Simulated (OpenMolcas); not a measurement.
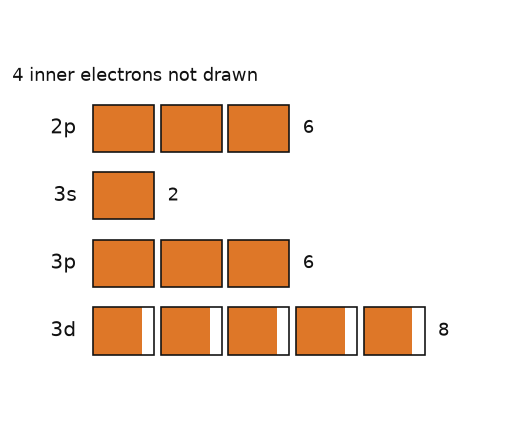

**Figure 1.** The outer shells of the leading configuration of the lowest level: a box for each of the 2l + 1 orbitals, shaded by the share of the shell that is filled, with the electron count at the right.

## Ni²⁺: multiconfigurational calculation

System: Ni²⁺, among 2 point charges of −1.5 e at 1.9 Å, linear (D∞h), whose field is part of the energies.
Method: state-averaged SS-CASPT2, IPEA shift 0.25, imaginary shift 0.1 hartree, closed shells 3s 3p correlated, active space 8 electrons in the shell 3d, basis ANO-RCC-VDZP, DKH2 scalar Hamiltonian, spin-orbit coupling by RASSI with atomic mean-field integrals (OpenMolcas).

Key numbers:

```tsv
quantity	value
outcome	converged
energy of the lowest spin-free term	−1520.35016 hartree
energy of the lowest spin-orbit level	−1520.35399 hartree
CASPT2 correlation energy	−0.4707 hartree
largest spread among components of a term	8.8 cm⁻¹
lowest reference weight	0.925
hardware	1 CPU thread, shared host
wall time	2 s
```

Remarks:

Caveats: point charges lack covalency, field too small at true ligand charges.

Input file:
```
&GATEWAY
Coord
1

Ni 0.0 0.0 0.0
Basis=ANO-RCC-VDZP
Group=XYZ
NoMove
AngMom=0.0 0.0 0.0
AMFI
XField
1 Angstrom 0
0.000000 0.000000 1.900000 -1.500000
&SEWARD
&RASSCF
FileOrb=start.orb
Symmetry=1
Spin=3
nActEl=8 0 0
Inactive=3 6
Ras2=5 0
CIRoot=10 10 1
SDav=10
CIMx=300
Iter=120 100
PrWF=0.3
OrbListing=Nothing
MaxOrb=0
>>> COPY $Project.JobIph JOB001
&RASSCF
FileOrb=start.orb
Symmetry=1
Spin=1
nActEl=8 0 0
Inactive=3 6
Ras2=5 0
CIRoot=15 15 1
SDav=15
CIMx=300
Iter=120 100
PrWF=0.3
OrbListing=Nothing
MaxOrb=0
>>> COPY $Project.JobIph JOB002
&RASSI
NrOfJobIphs=2 10 15
1 2 3 4 5 6 7 8 9 10
1 2 3 4 5 6 7 8 9 10 11 12 13 14 15
IphNames
JOB001
JOB002
EJob
SpinOrbit
DIPRint=1.0
SOCoupling=1000.0
Subsets=2
Property=9
'ANGMOM' 1 'ANGMOM' 2 'ANGMOM' 3 'MLTPL  1' 1 'MLTPL  1' 2 'MLTPL  1' 3
'AMFI' 1 'AMFI' 2 'AMFI' 3
SOProperty=3
'ANGMOM' 1 'ANGMOM' 2 'ANGMOM' 3
>>> COPY JOB001 $Project.JobIph
&CASPT2
Multistate=10 1 2 3 4 5 6 7 8 9 10
NoMult
Frozen=2 3
IPEA=0.25
Imaginary=0.1
MaxIter=60
WThr=0.0 0.3 0.05
PrWF=0.5
NoMix
>>> COPY JOB002 $Project.JobIph
&CASPT2
Multistate=15 1 2 3 4 5 6 7 8 9 10 11 12 13 14 15
NoMult
Frozen=2 3
IPEA=0.25
Imaginary=0.1
MaxIter=60
WThr=0.0 0.3 0.05
PrWF=0.5
NoMix
```

The file start.orb holds starting orbitals from an earlier step. A driver script formed the levels outside the program, from RASSI's spin-orbit matrix and the CASPT2 energies (for multi-state variants, the effective Hamiltonian), averaged over the components of each term or state. The log and the time are those of the CASPT2 step.

Run as:
```bash
OMP_NUM_THREADS=1 MOLCAS_MEM=1689 MOLCAS_PROJECT=a pymolcas a.inp > a.log  # once for each step of the input, in one work folder
```

Log (extracts):
```
--- CASPT2 ---
Orbital specifications:
      -----------------------

      Symmetry species                           1   2
                                                ag  au
      Frozen orbitals                            2   3
      Inactive orbitals                          1   3
      Active orbitals                            5   0
      Secondary orbitals                         7  13
      Deleted orbitals                           0   0
      Number of basis functions                 15  19
Type of calculation                        SS-CASPT2
      Fock operator                              state-specific
      IPEA shift                                 0.25
      Real shift                                 0.00
      Imaginary shift                            0.10
      The input orbitals will be transformed to quasi-canonical
Reference energy:       -1519.8794165963
      E2 (Non-variational):      -0.4705945715
      Shift correction:          -0.0001530191
      E2 (Variational):          -0.4707475906
      Total energy:           -1520.3501641870
      Residual norm:              0.0000005684
      Reference weight:           0.93200
      Contributions to the CASPT2 correlation energy
      Active & Virtual Only:         -0.2361329537
      One Inactive Excited:          -0.1797638675
      Two Inactive Excited:          -0.0546977503
Reference energy:       -1519.8794165963
      E2 (Non-variational):      -0.4705945752
      Shift correction:          -0.0001530193
      E2 (Variational):          -0.4707475945
      Total energy:           -1520.3501641909
      Residual norm:              0.0000005684
      Reference weight:           0.93200
      Contributions to the CASPT2 correlation energy
      Active & Virtual Only:         -0.2361329573
      One Inactive Excited:          -0.1797638676
      Two Inactive Excited:          -0.0546977503
::    CASPT2 Root  1     Total energy:  -1520.35016419
::    CASPT2 Root  2     Total energy:  -1520.35016419
::    CASPT2 Root  3     Total energy:  -1520.34846764
::    CASPT2 Root  4     Total energy:  -1520.33378929
::    CASPT2 Root  5     Total energy:  -1520.33378833
::    CASPT2 Root  6     Total energy:  -1520.32625353
::    CASPT2 Root  7     Total energy:  -1520.32625353
::    CASPT2 Root  8     Total energy:  -1520.27058279
::    CASPT2 Root  9     Total energy:  -1520.27058278
::    CASPT2 Root 10     Total energy:  -1520.22068369
--- CASPT2 ---
Orbital specifications:
      -----------------------

      Symmetry species                           1   2
                                                ag  au
      Frozen orbitals                            2   3
      Inactive orbitals                          1   3
      Active orbitals                            5   0
      Secondary orbitals                         7  13
      Deleted orbitals                           0   0
      Number of basis functions                 15  19
Type of calculation                        SS-CASPT2
      Fock operator                              state-specific
      IPEA shift                                 0.25
      Real shift                                 0.00
      Imaginary shift                            0.10
      The input orbitals will be transformed to quasi-canonical
Reference energy:       -1519.8080615840
      E2 (Non-variational):      -0.4697306837
      Shift correction:          -0.0001258079
      E2 (Variational):          -0.4698564916
      Total energy:           -1520.2779180756
      Residual norm:              0.0000002385
      Reference weight:           0.93467
      Contributions to the CASPT2 correlation energy
      Active & Virtual Only:         -0.2338379150
      One Inactive Excited:          -0.1777818431
      Two Inactive Excited:          -0.0581109257
Reference energy:       -1519.8061494529
      E2 (Non-variational):      -0.4853148716
      Shift correction:          -0.0001560553
      E2 (Variational):          -0.4854709269
      Total energy:           -1520.2916203798
      Residual norm:              0.0000003054
      Reference weight:           0.92914
      Contributions to the CASPT2 correlation energy
      Active & Virtual Only:         -0.2423914404
      One Inactive Excited:          -0.1816728206
      Two Inactive Excited:          -0.0612506106
::    CASPT2 Root  1     Total energy:  -1520.27791808
::    CASPT2 Root  2     Total energy:  -1520.29162038
::    CASPT2 Root  3     Total energy:  -1520.29158026
::    CASPT2 Root  4     Total energy:  -1520.27994600
::    CASPT2 Root  5     Total energy:  -1520.27994600
::    CASPT2 Root  6     Total energy:  -1520.25220533
::    CASPT2 Root  7     Total energy:  -1520.25084062
::    CASPT2 Root  8     Total energy:  -1520.25084063
::    CASPT2 Root  9     Total energy:  -1520.24436606
::    CASPT2 Root 10     Total energy:  -1520.24436600
::    CASPT2 Root 11     Total energy:  -1520.22230560
::    CASPT2 Root 12     Total energy:  -1520.22230560
::    CASPT2 Root 13     Total energy:  -1520.18605598
::    CASPT2 Root 14     Total energy:  -1520.18606712
::    CASPT2 Root 15     Total energy:  -1520.09312701
```

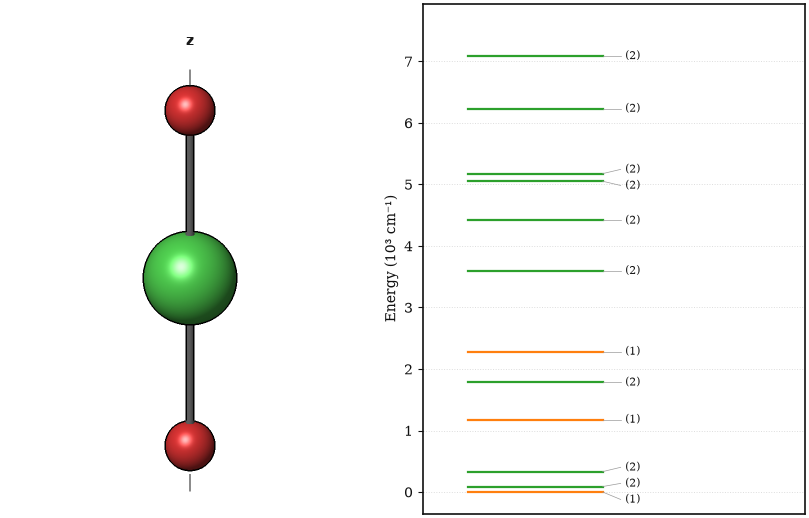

**Figure 2.** Ni²⁺ (3d⁸) among 2 point charges of −1.5 e at 1.9 Å, arranged as: linear (D∞h), with its levels. Labels give the representation in O, Td, D4 or D3 as the site allows (double group for half-integer spin) where it could be assigned and, in brackets, the degeneracy; spin-free states, where drawn, share the zero of the spin-orbit levels. The ground level is non-degenerate, 100 % from states of spin multiplicity 3. The next level lies at 89 cm⁻¹.
